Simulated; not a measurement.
# CHGaP (quartet): wave-function methods side by side at a displaced geometry (v2), cc-pVDZ

How much of the correlation energy of CHGaP (quartet) does each wave-function method recover here?

Computed with an electronic-structure code, Gaussian basis. Level: cc-pVDZ, core rule «outside noble gas», up to 20 orbitals frozen.

Plan: UHF; CCSD(T) on ROHF; CCSD(T) on UHF; BCCD(T) on ROHF; CISD; CCSDT(Q) on ROHF; CCSDT(Q) on UHF.

39 further runs of the same task are left out: 1 for a known fault of the program, 22 that didn't finish, 16 set aside as unsound or not needed.

### 1 The system

The geometry is a PBE0/def2-TZVP stationary point (not a proven minimum) with its atoms shifted at random (size 0.100 Å). No spin-orbit coupling is included. The filled d shell of Ga may be among the frozen orbitals whatever the setting's name suggests; the logs give the count.

4 atoms, charge 0, spin multiplicity 4.

Atoms are counted from 1 here; the program's logs count them from 0.

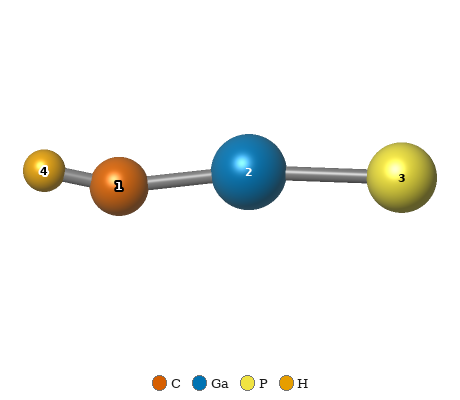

The structure; carbon orange, gallium blue, phosphorus yellow, hydrogen amber; atoms are numbered from 1 in the order of the file.

In the tables R marks a restricted open-shell determinant and U an unrestricted one; energies count from the table's Hartree-Fock row.

### 2 UHF

in.yaml reads:

```yaml
crystal:
  periodic: [false, false, false]
  atoms:
    - {symbol: C, position_ang: [0.064582, -0.111728, 1.193379]}
    - {symbol: Ga, position_ang: [-0.100263, 0.022024, -0.637750]}
    - {symbol: P, position_ang: [-0.023670, -0.047096, -2.801367]}
    - {symbol: H, position_ang: [0.059351, 0.136800, 2.245738]}
basis:
  gaussian: {orbitals: cc-pVDZ}
magnetization: {spin_polarized: true, initial_magnetization: 3}
hamiltonian: {xc: hf}
output: {orbitals: {seedname: orbitals}}
```

Run with:

```console
$ dft run in.yaml --threads 1 --pin off --events-out ev --progress --plain --max-ram 2393MiB
```

Standard output:

```text
Functional definition: HF
  name "HF"
  cite "Fock, Z. Phys. 61, 126 (1930) doi:10.1007/BF01340294"
  parent pbe
  exchange = exact_x
  correlation = 0
693 factors; integrals over basis functions are off by at most 6.1e-4 eV
mean field evaluation 1: about -62646.0157 eV, gradient 1.3e1 eV
mean field evaluation 2: about -62646.0405 eV, gradient 1.3e1 eV
mean field evaluation 4: about -62648.1165 eV, gradient 2.9e0 eV
mean field evaluation 8: about -62648.4149 eV, gradient 2.0e-1 eV
mean field evaluation 16: about -62648.4173 eV, gradient 3.6e-5 eV
mean field evaluation 32: about -62648.4012 eV, gradient 7.3e-2 eV
mean field evaluation 64: about -62648.4013 eV, gradient 7.8e-2 eV
mean field evaluation 96: about -62648.4079 eV, gradient 2.8e-1 eV
mean field evaluation 128: about -62646.8630 eV, gradient 2.9e0 eV
mean field evaluation 160: about -62648.3839 eV, gradient 2.4e-2 eV
mean field evaluation 192: about -62641.2633 eV, gradient 2.1e1 eV
mean field evaluation 224: about -62642.8978 eV, gradient 6.5e0 eV
mean field evaluation 256: about -62642.9797 eV, gradient 7.6e0 eV
mean field evaluation 288: about -62631.6387 eV, gradient 2.2e1 eV
mean field -62648.41731524 eV, -2302.2868717126 hartree, gradient 9.7e-6 eV, S^2 4.044050; 3 other end points of the search recorded, 0 dependent functions left out
reference -62648.41731524 eV, -2302.2868717126 hartree; 28, 25 occupied and 36, 39 virtual orbitals, 693 factors
Total energy: -62648.41731524 eV, -2302.2868717126 hartree
```

Run time: 40 s. Hardware: 1 thread of Intel Xeon at 2.50GHz, shared host.

From the report: ⟨S²⟩ of the determinant 4.044 (pure quartet: 3.75).

### 3 CCSD(T) on ROHF

Edit in.yaml of step 2 so:

```diff
@@ -9,4 +9,3 @@
   gaussian: {orbitals: cc-pVDZ}
-magnetization: {spin_polarized: true, initial_magnetization: 3}
-hamiltonian: {xc: hf}
-output: {orbitals: {seedname: orbitals}}
+magnetization: {spin_polarized: false, initial_magnetization: 3}
+correlation: {method: ccsd_t, electrons: outside_noble_gas}
```

Launched as before.

Standard output:

```text
Functional definition: HF
  name "HF"
  cite "Fock, Z. Phys. 61, 126 (1930) doi:10.1007/BF01340294"
  parent pbe
  exchange = exact_x
  correlation = 0
693 factors; integrals over basis functions are off by at most 6.1e-4 eV
mean field evaluation 1: about -62645.7485 eV, gradient 1.6e1 eV
mean field evaluation 2: about -62645.7697 eV, gradient 1.6e1 eV
mean field evaluation 4: about -62647.3240 eV, gradient 3.9e0 eV
mean field evaluation 8: about -62647.9715 eV, gradient 6.6e-1 eV
mean field evaluation 16: about -62647.9829 eV, gradient 2.9e-2 eV
mean field evaluation 32: about -62647.7287 eV, gradient 4.0e0 eV
mean field evaluation 64: about -62641.8824 eV, gradient 2.9e1 eV
mean field evaluation 96: about -62647.9590 eV, gradient 8.3e-1 eV
mean field evaluation 128: about -62647.0986 eV, gradient 1.8e-2 eV
mean field evaluation 160: about -62647.9827 eV, gradient 8.4e-2 eV
mean field evaluation 192: about -62647.0951 eV, gradient 3.8e-2 eV
mean field evaluation 224: about -62644.3474 eV, gradient 1.1e0 eV
mean field evaluation 256: about -62644.0222 eV, gradient 1.2e0 eV
mean field evaluation 288: about -62645.4574 eV, gradient 1.2e0 eV
mean field evaluation 320: about -62635.4733 eV, gradient 4.1e1 eV
mean field evaluation 352: about -62647.4972 eV, gradient 3.6e0 eV
mean field evaluation 384: about -62645.2476 eV, gradient 1.3e1 eV
mean field evaluation 416: about -62644.4457 eV, gradient 1.7e0 eV
mean field -62647.98287087 eV, -2302.2709061767 hartree, gradient 7.1e-9 eV, S^2 3.750000; 11 other end points of the search recorded, 0 dependent functions left out
mean field evaluation 448: about -62648.4173 eV, gradient 2.3e-2 eV
mean field evaluation 480: about -62646.9321 eV, gradient 6.6e0 eV
mean field evaluation 512: about -62648.3827 eV, gradient 8.2e-1 eV
mean field evaluation 544: about -62646.8684 eV, gradient 5.9e0 eV
determinant -62647.98287087 eV, -2302.2709061767 hartree, with singles and doubles -62655.47644377 eV, -2302.5462899013 hartree
determinant -62647.97724067 eV, -2302.2706992705 hartree, with singles and doubles -62655.47025739 eV, -2302.5460625560 hartree
determinant -62647.09868399 eV, -2302.2384129080 hartree, with singles and doubles -62655.35883939 eV, -2302.5419680199 hartree
determinant -62647.07307274 eV, -2302.2374717118 hartree, with singles and doubles -62655.40374318 eV, -2302.5436182039 hartree
determinant -62645.44447949 eV, -2302.1776220141 hartree, with singles and doubles -62653.32936269 eV, -2302.4673861270 hartree
determinant -62647.98287087 eV, -2302.2709061767 hartree, with singles and doubles -62655.49980194 eV, -2302.5471482982 hartree
determinant -62647.97724067 eV, -2302.2706992705 hartree, with singles and doubles -62655.49216067 eV, -2302.5468674867 hartree
determinant -62647.09868399 eV, -2302.2384129080 hartree, with singles and doubles -62655.40979604 eV, -2302.5438406423 hartree
determinant -62647.07307274 eV, -2302.2374717118 hartree, with singles and doubles -62655.44637602 eV, -2302.5451849318 hartree
Error: SIGTERM received: run cancelled behind 563 evaluations of the mean field
```

Run time: 2.4 min. Hardware: 1 thread of Intel Xeon at 2.50GHz, shared host.

The run was cut at its time limit; it gives no energy for the table.

### 4 CCSD(T) on UHF

Edit in.yaml of step 3 so:

```diff
@@ -9,3 +9,3 @@
   gaussian: {orbitals: cc-pVDZ}
-magnetization: {spin_polarized: false, initial_magnetization: 3}
+magnetization: {spin_polarized: true, initial_magnetization: 3}
 correlation: {method: ccsd_t, electrons: outside_noble_gas}
```

Launched as before.

Standard output:

```text
Functional definition: HF
  name "HF"
  cite "Fock, Z. Phys. 61, 126 (1930) doi:10.1007/BF01340294"
  parent pbe
  exchange = exact_x
  correlation = 0
693 factors; integrals over basis functions are off by at most 6.1e-4 eV
mean field evaluation 1: about -62646.0157 eV, gradient 1.3e1 eV
mean field evaluation 2: about -62646.0405 eV, gradient 1.3e1 eV
mean field evaluation 4: about -62648.1165 eV, gradient 2.9e0 eV
mean field evaluation 8: about -62648.4149 eV, gradient 2.0e-1 eV
mean field evaluation 16: about -62648.4173 eV, gradient 3.6e-5 eV
mean field evaluation 32: about -62648.4139 eV, gradient 2.8e-2 eV
mean field evaluation 64: about -62648.4153 eV, gradient 6.1e-2 eV
mean field evaluation 96: about -62648.4131 eV, gradient 1.3e-1 eV
mean field evaluation 128: about -62643.8256 eV, gradient 1.5e1 eV
mean field evaluation 160: about -62646.1918 eV, gradient 9.9e0 eV
mean field evaluation 192: about -62647.1697 eV, gradient 7.4e-1 eV
mean field evaluation 224: about -62647.1585 eV, gradient 6.6e-1 eV
mean field evaluation 256: about -62646.7332 eV, gradient 3.1e0 eV
mean field evaluation 288: about -62648.3857 eV, gradient 1.6e-2 eV
mean field evaluation 320: about -62648.3838 eV, gradient 1.3e-2 eV
mean field evaluation 352: about -62645.6175 eV, gradient 6.9e0 eV
mean field evaluation 384: about -62646.0730 eV, gradient 2.8e-3 eV
mean field evaluation 416: about -62645.9705 eV, gradient 6.1e-1 eV
mean field evaluation 448: about -62646.0223 eV, gradient 4.0e-3 eV
mean field evaluation 480: about -62645.6774 eV, gradient 2.2e-1 eV
mean field evaluation 512: about -62645.7504 eV, gradient 2.0e-1 eV
mean field evaluation 544: about -62643.6978 eV, gradient 8.6e0 eV
mean field evaluation 576: about -62645.8464 eV, gradient 2.4e-1 eV
mean field -62648.41731524 eV, -2302.2868717126 hartree, gradient 1.8e-6 eV, S^2 4.044049; 16 other end points of the search recorded, 0 dependent functions left out
determinant -62648.41731524 eV, -2302.2868717126 hartree, with singles and doubles -62655.52990012 eV, -2302.5482543858 hartree
determinant -62648.38386923 eV, -2302.2856425946 hartree, with singles and doubles -62655.51673435 eV, -2302.5477705529 hartree
determinant -62646.07297031 eV, -2302.2007186253 hartree, with singles and doubles -62653.44230000 eV, -2302.4715364963 hartree
determinant -62646.02230988 eV, -2302.1988568890 hartree, with singles and doubles -62653.62786908 eV, -2302.4783560343 hartree
determinant -62645.88749477 eV, -2302.1939025252 hartree, with singles and doubles -62652.39812013 eV, -2302.4331635942 hartree
determinant -62648.41731524 eV, -2302.2868717126 hartree, with singles and doubles -62655.53561953 eV, -2302.5484645702 hartree
determinant -62648.38386923 eV, -2302.2856425946 hartree, with singles and doubles -62655.52223910 eV, -2302.5479728484 hartree
20 core orbitals not correlated: weight in the atoms' cores, before any rotation towards them, 0.987 or more for the frozen orbitals, at most 0.010 for the correlated occupied ones
reference -62648.41731524 eV, -2302.2868717126 hartree; 8, 5 occupied and 36, 39 virtual orbitals, 693 factors
second order -5.86596100 eV of doubles, -0.00000000 eV of singles
cycle   1  -7.11830331 eV  change    9.8e-7 eV  update   3.3e-6
perturbative correction -0.28293651 eV, -0.0103977249 hartree
Total energy: -62655.81855506 eV, -2302.5588622591 hartree
```

Wall time 1.8 min (1 thread of Intel Xeon at 2.50GHz, shared host).

From the report: ⟨S²⟩ of the determinant 4.044 (pure quartet: 3.75); correlation -7.4012 eV; T1 0.042; largest double amplitude 0.08.

### 5 BCCD(T) on ROHF

Edit in.yaml of step 4 so:

```diff
@@ -9,3 +9,3 @@
   gaussian: {orbitals: cc-pVDZ}
-magnetization: {spin_polarized: true, initial_magnetization: 3}
-correlation: {method: ccsd_t, electrons: outside_noble_gas}
+magnetization: {spin_polarized: false, initial_magnetization: 3}
+correlation: {method: bccd_t, electrons: outside_noble_gas}
```

The command is unchanged.

Standard output:

```text
Functional definition: HF
  name "HF"
  cite "Fock, Z. Phys. 61, 126 (1930) doi:10.1007/BF01340294"
  parent pbe
  exchange = exact_x
  correlation = 0
693 factors; integrals over basis functions are off by at most 6.1e-4 eV
mean field evaluation 1: about -62645.7485 eV, gradient 1.6e1 eV
mean field evaluation 2: about -62645.7697 eV, gradient 1.6e1 eV
mean field evaluation 4: about -62647.3240 eV, gradient 3.9e0 eV
mean field evaluation 8: about -62647.9715 eV, gradient 6.6e-1 eV
mean field evaluation 16: about -62647.9829 eV, gradient 2.9e-2 eV
mean field evaluation 32: about -62647.7287 eV, gradient 4.0e0 eV
mean field evaluation 64: about -62641.8824 eV, gradient 2.9e1 eV
mean field evaluation 96: about -62647.9590 eV, gradient 8.3e-1 eV
mean field evaluation 128: about -62647.0986 eV, gradient 1.8e-2 eV
mean field evaluation 160: about -62647.9827 eV, gradient 8.4e-2 eV
mean field evaluation 192: about -62647.0951 eV, gradient 3.8e-2 eV
mean field evaluation 224: about -62644.3474 eV, gradient 1.1e0 eV
mean field evaluation 256: about -62644.0222 eV, gradient 1.2e0 eV
mean field evaluation 288: about -62645.4574 eV, gradient 1.2e0 eV
mean field evaluation 320: about -62635.4733 eV, gradient 4.1e1 eV
mean field evaluation 352: about -62647.4972 eV, gradient 3.6e0 eV
mean field evaluation 384: about -62645.2476 eV, gradient 1.3e1 eV
mean field evaluation 416: about -62644.4457 eV, gradient 1.7e0 eV
mean field -62647.98287087 eV, -2302.2709061767 hartree, gradient 7.1e-9 eV, S^2 3.750000; 11 other end points of the search recorded, 0 dependent functions left out
mean field evaluation 448: about -62648.4173 eV, gradient 2.3e-2 eV
mean field evaluation 480: about -62646.9321 eV, gradient 6.6e0 eV
mean field evaluation 512: about -62648.3827 eV, gradient 8.2e-1 eV
mean field evaluation 544: about -62646.8684 eV, gradient 5.9e0 eV
determinant -62647.98287087 eV, -2302.2709061767 hartree, with singles and doubles -62655.47644377 eV, -2302.5462899013 hartree
determinant -62647.97724067 eV, -2302.2706992705 hartree, with singles and doubles -62655.47025739 eV, -2302.5460625560 hartree
determinant -62647.09868399 eV, -2302.2384129080 hartree, with singles and doubles -62655.35883939 eV, -2302.5419680199 hartree
determinant -62647.07307274 eV, -2302.2374717118 hartree, with singles and doubles -62655.40374318 eV, -2302.5436182039 hartree
determinant -62645.44447949 eV, -2302.1776220141 hartree, with singles and doubles -62653.32936269 eV, -2302.4673861270 hartree
determinant -62647.98287087 eV, -2302.2709061767 hartree, with singles and doubles -62655.49980194 eV, -2302.5471482982 hartree
determinant -62647.97724067 eV, -2302.2706992705 hartree, with singles and doubles -62655.49216067 eV, -2302.5468674867 hartree
determinant -62647.09868399 eV, -2302.2384129080 hartree, with singles and doubles -62655.40979604 eV, -2302.5438406423 hartree
determinant -62647.07307274 eV, -2302.2374717118 hartree, with singles and doubles -62655.44637602 eV, -2302.5451849318 hartree
mean field evaluation 576: about -62647.9829 eV, gradient 5.6e-6 eV
20 core orbitals not correlated: weight in the atoms' cores, before any rotation towards them, 0.988 or more for the frozen orbitals, at most 0.010 for the correlated occupied ones
reference -62647.98287087 eV, -2302.2709061767 hartree; 8, 5 occupied and 36, 39 virtual orbitals, 693 factors
second order -6.19635848 eV of doubles, -0.17111943 eV of singles
cycle   1  -7.50943433 eV  change    7.5e-3 eV  update   4.6e-2
cycle   2  -7.52301424 eV  change   -1.4e-2 eV  update   1.4e-2
cycle   3  -7.51715288 eV  change    5.9e-3 eV  update   9.5e-3
cycle   4  -7.51333039 eV  change    3.8e-3 eV  update   6.5e-3
cycle   5  -7.51590341 eV  change   -2.6e-3 eV  update   4.8e-3
cycle   6  -7.51510728 eV  change    8.0e-4 eV  update   3.0e-3
cycle   7  -7.51480217 eV  change    3.1e-4 eV  update   1.9e-3
cycle   8  -7.51472110 eV  change    8.1e-5 eV  update   1.2e-3
cycle   9  -7.51453826 eV  change    1.8e-4 eV  update   6.2e-4
cycle  10  -7.51435477 eV  change    1.8e-4 eV  update   3.3e-4
cycle  11  -7.51437710 eV  change   -2.2e-5 eV  update   2.3e-4
cycle  12  -7.51436752 eV  change    9.6e-6 eV  update   2.0e-4
cycle  13  -7.51436908 eV  change   -1.6e-6 eV  update   1.9e-4
cycle  14  -7.51437666 eV  change   -7.6e-6 eV  update   1.9e-4
cycle  15  -7.51439242 eV  change   -1.6e-5 eV  update   1.8e-4
cycle  16  -7.51439270 eV  change   -2.9e-7 eV  update   1.8e-4
cycle  17  -7.51441384 eV  change   -2.1e-5 eV  update   1.8e-4
cycle  18  -7.51452355 eV  change   -1.1e-4 eV  update   1.8e-4
cycle  19  -7.51468191 eV  change   -1.6e-4 eV  update   1.8e-4
cycle  20  -7.51470083 eV  change   -1.9e-5 eV  update   1.7e-4
cycle  21  -7.51776388 eV  change   -3.1e-3 eV  update   1.6e-4
cycle  22  -7.51847683 eV  change   -7.1e-4 eV  update   4.2e-4
cycle  23  -7.51930601 eV  change   -8.3e-4 eV  update   5.0e-4
cycle  24  -7.51792361 eV  change    1.4e-3 eV  update   5.9e-4
cycle  25  -7.51601651 eV  change    1.9e-3 eV  update   4.1e-4
cycle  26  -7.51930563 eV  change   -3.3e-3 eV  update   2.0e-4
cycle  27  -7.51959367 eV  change   -2.9e-4 eV  update   5.8e-4
cycle  28  -7.51937537 eV  change    2.2e-4 eV  update   6.1e-4
cycle  29  -7.51881131 eV  change    5.6e-4 eV  update   5.9e-4
cycle  30  -7.51464568 eV  change    4.2e-3 eV  update   5.2e-4
cycle  31  -7.51515033 eV  change   -5.0e-4 eV  update   7.2e-5
cycle  32  -7.51490082 eV  change    2.5e-4 eV  update   9.2e-5
cycle  33  -7.51482290 eV  change    7.8e-5 eV  update   5.8e-5
cycle  34  -7.51442290 eV  change    4.0e-4 eV  update   4.4e-5
cycle  35  -7.51471105 eV  change   -2.9e-4 eV  update   3.3e-5
cycle  36  -7.51473299 eV  change   -2.2e-5 eV  update   2.0e-5
cycle  37  -7.51470116 eV  change    3.2e-5 eV  update   2.1e-5
cycle  38  -7.51466032 eV  change    4.1e-5 eV  update   1.7e-5
cycle  39  -7.51467635 eV  change   -1.6e-5 eV  update   1.5e-5
cycle  40  -7.51470506 eV  change   -2.9e-5 eV  update   1.4e-5
cycle  41  -7.51465469 eV  change    5.0e-5 eV  update   1.4e-5
cycle  42  -7.51466267 eV  change   -8.0e-6 eV  update   9.7e-6
cycle  43  -7.51466209 eV  change    5.7e-7 eV  update   8.2e-6
perturbative correction -0.32256307 eV, -0.0118539742 hartree
Total energy: -62655.82009604 eV, -2302.5589188893 hartree
```

Wall time 1.8 min (1 thread of Intel Xeon at 2.50GHz, shared host).

From the report: correlation -7.8372 eV; largest double amplitude 0.07.

### 6 CISD

Edit in.yaml of step 5 so:

```diff
@@ -10,2 +10,2 @@
 magnetization: {spin_polarized: false, initial_magnetization: 3}
-correlation: {method: bccd_t, electrons: outside_noble_gas}
+correlation: {active_space: {ras: {orbitals: [5, 3, 36], electrons: 13, max_holes: 2, max_particles: 2}, fixed_orbitals: true}}
```

Same command.

Standard output:

```text
Functional definition: HF
  name "HF"
  cite "Fock, Z. Phys. 61, 126 (1930) doi:10.1007/BF01340294"
  parent pbe
  exchange = exact_x
  correlation = 0
693 factors; integrals over basis functions are off by at most 6.1e-4 eV
mean field evaluation 1: about -62645.7485 eV, gradient 1.6e1 eV
mean field evaluation 2: about -62645.7697 eV, gradient 1.6e1 eV
mean field evaluation 4: about -62647.3240 eV, gradient 3.9e0 eV
mean field evaluation 8: about -62647.9715 eV, gradient 6.6e-1 eV
mean field evaluation 16: about -62647.9829 eV, gradient 2.9e-2 eV
mean field evaluation 32: about -62640.5490 eV, gradient 2.6e1 eV
mean field evaluation 64: about -62647.9771 eV, gradient 6.9e-2 eV
mean field evaluation 96: about -62647.0987 eV, gradient 8.3e-3 eV
mean field evaluation 128: about -62646.2096 eV, gradient 1.6e1 eV
mean field evaluation 160: about -62647.9829 eV, gradient 1.8e-6 eV
mean field -62647.98287087 eV, -2302.2709061767 hartree, gradient 7.1e-9 eV, S^2 3.750000; 8 other end points of the search recorded, 0 dependent functions left out
reference -62647.98287087 eV, -2302.2709061767 hartree; 28, 25 occupied and 36, 39 virtual orbitals, 693 factors
state -62654.66050177 eV, -2302.5163045857 hartree
Total energy: -62654.66050177 eV, -2302.5163045857 hartree
```

Wall time 79 s (1 thread of Intel Xeon at 2.50GHz, shared host).

From the report: 428,374 determinants.

(Part 1 of 2 ends here.)
